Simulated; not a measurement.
# The crystal structure of TiAu

TiAu in the tetragonal space group P4/nmm, a = 3.326 Å and c = 6.087 Å. The picture shows the structure after relaxing cell and atoms with r²SCAN.

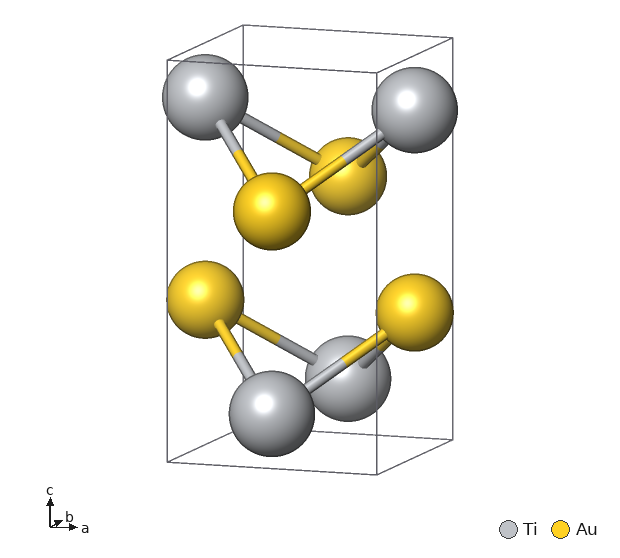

The frame is the conventional cell.

Each Ti has four Ti and four Au neighbours, four at 2.72 Å and four at 2.88 Å, at the corners of a cube. Around each Au lie four Ti, 2.72 Å away.

With 2 formula units in a cell of 67.3 Å³ the density is 12.08 g/cm³. The run says nothing on whether this crystal structure is the stable one.

Cost of the run (cell relaxation, r2SCAN, TiAu, 4 atoms, k-mesh 12×12×7, cutoff 500 eV): 35 s of wall time on 4 threads of Arm Neoverse V2, shared host.
